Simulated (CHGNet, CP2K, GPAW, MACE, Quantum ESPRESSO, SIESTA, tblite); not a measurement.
**Running LaSb (Fm-3m) (64 atoms) with tblite**

Wanted: tblite inputs and outputs for LaSb (Fm-3m) (64 atoms), checked against a plane-wave reference.

Method: the method is named at each step, in tblite 0.8.0.

## 1. Set-up

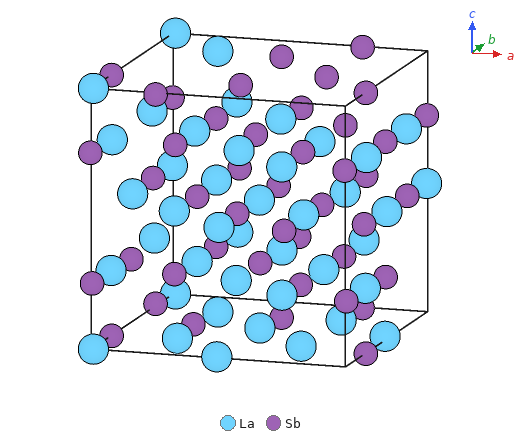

The starting structure, seen slightly off an axis (lanthanum blue, antimony purple). Some periodic images of atoms are drawn too.

The cell holds 64 atoms: 32 La and 32 Sb. Cell: a = 12.980 Å, b = 12.980 Å, c = 12.980 Å, α = 90.0°, β = 90.0°, γ = 90.0°. It derives from LaSb (Fm-3m), repeated 2×2×2. LaSb, space group Fm-3m, structure from the Crystallography Open Database, 2 x 2 x 2 conventional cells; every coordinate displaced by a Gaussian of 0.06 Å. Then every atom was moved at random, 0.05 Å r.m.s. a Cartesian component.

The yardstick, on the same geometry:

* method: Kohn-Sham DFT, PBE, SSSP efficiency 1.3.0 pseudopotentials, plane waves (Quantum ESPRESSO 7.5); sssp-pbe-1.3.0-efficiency, cutoffs 60/480 Ry, Γ point
* r.m.s. force component: 0.445 eV/Å
* longest force: 1.721 eV/Å
* pressure: 2.258 GPa
* time: 27 min on 4 MPI ranks of Arm Neoverse V1, shared host
* CPU time: 1.8 h

## 2. GFN1-xTB

Method: GFN1-xTB tight binding, diagonalisation.

run.py reads:

```python
import numpy as np
from ase.io import read
from tblite.ase import TBLite

atoms = read("structure.xyz")
atoms.calc = TBLite(method="GFN1-xTB", electronic_temperature=580, accuracy=1.0, max_iterations=250, mixer_damping=0.1, verbosity=1)
energy = atoms.get_potential_energy()
forces = atoms.get_forces()
print(f"energy {energy:.6f} eV")
print("forces (eV/A)")
for i, (a, f) in enumerate(zip(atoms, forces)):
    print(f"{i:4d} {a.symbol:2s} {f[0]:10.5f} {f[1]:10.5f} {f[2]:10.5f}")
stress = -atoms.get_stress(voigt=False) * 160.21766
print("stress (GPa, compression positive)")
for row in stress:
    print(" ".join(f"{x:10.4f}" for x in row))
print("charges (e)")
print(np.array2string(atoms.get_charges(), precision=4, suppress_small=True, max_line_width=110, threshold=100000))
```

structure.xyz reads:

```xyz
64
Lattice="12.98000 0.00000 0.00000 0.00000 12.98000 0.00000 0.00000 0.00000 12.98000" Properties=species:S:1:pos:R:3 pbc="T T T"
La 0.11280 12.97650 0.00350
La 12.96780 3.18296 3.23682
La 3.30873 12.92237 3.30964
La 3.34910 3.24747 0.07775
Sb 3.25824 0.08541 12.87577
Sb 0.00636 3.21216 12.95845
Sb 0.01973 0.07476 3.25227
Sb 3.20762 3.22358 3.26746
La 12.96170 12.88525 6.40083
La 12.96481 3.37986 9.70333
La 3.26551 12.92717 9.78562
La 3.21696 3.17634 6.42043
Sb 3.40517 12.90887 6.49818
Sb 12.86889 3.28485 6.39330
Sb 12.94651 12.95521 9.77173
Sb 3.22839 3.28225 9.68581
La 12.90848 6.49182 0.14382
La 0.05802 9.80964 3.45151
La 3.31626 6.48027 3.21424
La 3.33093 9.70216 0.01635
Sb 3.13662 6.43977 0.08035
Sb 0.14122 9.73176 0.20236
Sb 12.95586 6.42977 3.10832
Sb 3.27044 9.61831 3.27615
La 0.03141 6.45768 6.36293
La 12.97455 9.64829 9.80626
La 3.22579 6.37617 9.71722
La 3.21683 9.85571 6.54205
Sb 3.34482 6.39486 6.46144
Sb 0.03453 9.67373 6.46729
Sb 12.92471 6.48740 9.83118
Sb 3.24967 9.69256 9.64596
La 6.39745 0.04556 0.04206
La 6.37084 3.19996 3.17283
La 9.73837 0.00532 3.34611
La 9.69684 3.16258 0.13525
Sb 9.69243 12.89524 12.95819
Sb 6.59021 3.21800 12.90056
Sb 6.44769 12.90017 3.30055
Sb 9.61104 3.35260 3.14155
La 6.46326 0.19145 6.45872
La 6.46677 3.36143 9.61130
La 9.68412 0.13979 9.69749
La 9.77031 3.34066 6.63888
Sb 9.83663 0.03193 6.54633
Sb 6.43769 3.14596 6.51103
Sb 6.57424 12.86954 9.72877
Sb 9.77303 3.22060 9.79029
La 6.49260 6.55542 0.10202
La 6.57710 9.79575 3.30367
La 9.76797 6.52518 3.23903
La 9.65193 9.62934 0.06542
Sb 9.90413 6.53971 12.82956
Sb 6.59877 9.66854 12.95183
Sb 6.48779 6.61850 3.32366
Sb 9.78666 9.66608 3.23150
[... 4 atom lines left out ...]
Sb 9.66439 6.57048 6.44509
Sb 6.46365 9.61338 6.52946
Sb 6.28660 6.55853 9.71657
Sb 9.83326 9.73902 9.74616
```

Launch:

```
$ OMP_NUM_THREADS=1 python run.py > output.txt
```

Output:

```text
------------------------------------------------------------
  cycle        total energy    energy error   density error
------------------------------------------------------------
      1     -93.04619545386  -9.2417074E+01   1.1602416E+00
      2     -108.9844676350  -1.5938272E+01   8.7494139E-01
      3     -164.9136306550  -5.5929163E+01   1.3885231E+00
      4     -108.5192088008   5.6394422E+01   8.5409459E-01
      5     -109.6977882834  -1.1785795E+00   8.2621228E-01
      6     -115.3488349185  -5.6510466E+00   8.9099401E-01
      7     -111.2957475014   4.0530874E+00   7.6895177E-01
      8     -118.5249553351  -7.2292078E+00   8.0082374E-01
      9     -115.7558214129   2.7691339E+00   6.9647701E-01
     10     -112.3877701879   3.3680512E+00   6.0354061E-01
     11     -110.7338833422   1.6538868E+00   5.8308487E-01
     12     -108.6993149899   2.0345684E+00   4.3288456E-01
     13     -119.3792862540  -1.0679971E+01   6.0796563E-01
     14     -116.4458008021   2.9334855E+00   5.0211379E-01
     15     -109.8400282987   6.6057725E+00   3.1121941E-01
     16     -111.1401388174  -1.3001105E+00   3.5738956E-01
     17     -109.9222924022   1.2178464E+00   2.0519561E-01
     18     -109.9542921071  -3.1999705E-02   3.2915929E-01
     19     -110.3504384444  -3.9614634E-01   2.0110874E-01
     20     -110.3014062051   4.9032239E-02   1.3220824E-01
     21     -110.2026226173   9.8783588E-02   1.3792831E-01
     22     -110.4090220677  -2.0639945E-01   1.0358483E-01
     23     -110.4304989733  -2.1476906E-02   9.6554875E-02
     24     -110.5659005354  -1.3540156E-01   6.5712835E-02
[...]
53     -110.6377916623  -3.7917009E-07   1.4866261E-04
     54     -110.6377918307  -1.6836754E-07   1.0886163E-04
     55     -110.6377919187  -8.7996014E-08   7.3247755E-05
     56     -110.6377919611  -4.2351360E-08   4.8220452E-05
     57     -110.6377919752  -1.4134557E-08   3.8227263E-05
     58     -110.6377919792  -3.9783856E-09   3.2532050E-05
     59     -110.6377919862  -7.0018871E-09   2.3823639E-05
     60     -110.6377919892  -3.0729410E-09   1.6749660E-05
------------------------------------------------------------
energy -3010.607667 eV
forces (eV/A)
   0 La   -0.11371   -0.05162   -0.13072
   1 La   -0.12189    0.03744   -0.16569
   2 La   -0.06172   -0.14582   -0.13862
   3 La   -0.01569    0.08386   -0.08118
   4 Sb   -0.16771    0.11235    0.05766
   5 Sb    0.11575    0.19077   -0.01155
   6 Sb    0.01859    0.03523   -0.06636
   7 Sb   -0.35675   -0.00386    0.08281
   8 La    0.14026    0.01960    0.16359
   9 La    0.06844   -0.04390    0.00870
  10 La   -0.02161   -0.01367   -0.08331
  11 La   -0.15099   -0.06038    0.04036
  12 Sb    0.32168    0.00429   -0.04769
  13 Sb   -0.01357   -0.15573   -0.14038
  14 Sb   -0.10662    0.10943    0.02917
  15 Sb    0.08853   -0.00448    0.04377
  16 La    0.05342    0.05264   -0.13727
  17 La   -0.02328   -0.00734   -0.09624
  18 La   -0.09967    0.00322    0.00680
  19 La    0.07207   -0.03474   -0.18727
  20 Sb   -0.19772    0.07714    0.07073
  21 Sb   -0.03877   -0.21280    0.37534
  22 Sb    0.12101    0.09499   -0.12263
  23 Sb    0.12238   -0.18669    0.05002
[...]
56 La   -0.06786   -0.08583    0.01544
  57 La    0.10732   -0.03930   -0.16377
  58 La   -0.02248    0.03532   -0.02775
  59 La   -0.13388    0.05102    0.03461
  60 Sb   -0.06792    0.22382   -0.34176
  61 Sb   -0.07292   -0.10263    0.06027
  62 Sb   -0.34156    0.14496   -0.03829
  63 Sb   -0.11612    0.12435    0.08473
stress (GPa, compression positive)
  -15.4387     0.0085     0.0062
    0.0085   -15.4471     0.0173
    0.0062     0.0173   -15.4893
charges (e)
[ 0.1208  0.1137  0.103   0.1116 -0.118  -0.1098 -0.116  -0.1139  0.1075  0.1209  0.1132  0.1092 -0.1139
 -0.1153 -0.1127 -0.1138  0.129   0.1076  0.1159  0.1141 -0.1132 -0.1112 -0.1105 -0.1107  0.105   0.1219
  0.1178  0.1182 -0.109  -0.1189 -0.1125 -0.1139  0.1107  0.1018  0.1077  0.1162 -0.1108 -0.1153 -0.1159
 -0.113   0.1066  0.108   0.1281  0.1006 -0.1141 -0.1146 -0.1116 -0.1156  0.0983  0.1117  0.114   0.1212
 -0.1108 -0.1177 -0.11   -0.1147  0.1216  0.1237  0.1106  0.1134 -0.1154 -0.1055 -0.114  -0.1113]
```

Banners, paths, timers and routine set-up lines are dropped from the logs unmarked, and long logs keep their key lines alone; longer cuts are marked.

Numbers from this run, and their distance from the reference:

```
r.m.s. force component                  : 0.1332 eV/Å
r.m.s. difference of force components   : 437.9 meV/Å
longest difference of force vectors     : 1416 meV/Å
force difference over r.m.s. force      : 98.4 %
slope of forces against the reference's : 0.0607
correlation of force components         : 0.2027
pressure                                : -15.46 GPa
pressure difference                     : -17.72 GPa
```

Length of the force difference by element (eV/Å):

```tsv
element	atoms	mean	most
La	32	0.65	1.3
Sb	32	0.75	1.4
```

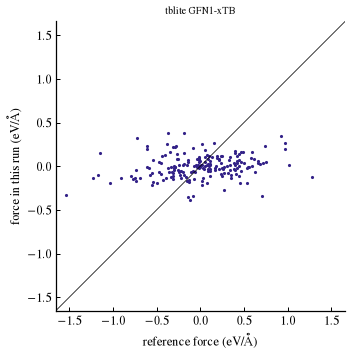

Force components against those of the reference; the line marks equality.

The surroundings of Sb31, which bears the longest force, nearest first, numbered as they follow in the input and with coordinates relative to it.

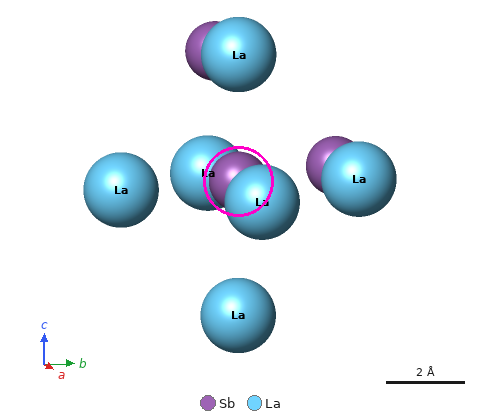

The atoms of the table, within 4.5 Å (arrows a, b, c point along x, y, z); some may hide others; the central atom is ringed.

```tsv
atom	x	y	z	distance (Å)	Mulliken charge (e)	Fx	Fy	Fz (eV/Å)
Sb31	0.00	0.00	0.00	0.00	-0.11	-0.382	0.013	0.216
La10	0.04	-3.11	-0.13	3.11	0.12	0.068	-0.044	0.009
La26	0.05	3.16	-0.02	3.16	0.12	0.037	-0.016	0.108
La27	3.28	-0.11	-0.11	3.28	0.12	-0.182	0.090	0.002
La17	-0.02	0.00	3.29	3.29	0.13	0.053	0.053	-0.137
La59	-3.32	-0.07	-0.21	3.33	0.11	-0.022	0.035	-0.028
La25	0.09	-0.03	-3.47	3.47	0.10	0.076	0.029	0.007
Sb53	-3.02	0.05	3.00	4.26	-0.11	0.156	-0.210	-0.112
Sb64	-3.09	3.25	-0.09	4.49	-0.11	-0.116	0.124	0.085
```

Atoms are counted from 1 here, from 0 in the log.

Forces lie 98 % from the reference's.

## 3. Outcome

```json
{
  "force difference from the reference": "tblite GFN1-xTB, 98 %"
}
```

What this shows: Tight binding differs by 98 % (tblite GFN1-xTB); it is another model, with fitted parameters of its own, and the xTB methods hold dispersion. Its pressure misses by -17.7 GPa. Periodic xTB results under one method name differ between programs and library versions. The reference's pressure holds the uncorrected Pulay stress of its 60 Ry basis, so small pressure differences, and their order, may be the reference's own error. The reference's pressure of 2.3 GPa belongs to a cell and atoms that aren't relaxed at this level. The electronic-structure runs sample only Γ, in a cell whose shortest periodic width is 13 Å. Spin–orbit coupling is left out, which matters for the levels of the heavy elements.

[Also dropped from logs without a mark: logging warnings of Python, and SIESTA's first energy breakdown and zero terms.]

[Logs are printed without paths, hosts, clocks, repeated set-up lines and the standing remarks that a program may print on its own settings, such as how far it seeks lower states.]

[Hosts, paths, dates, database ids (printed as entryN), source tags and the programs' standing remarks are cut or masked in the printed files.]
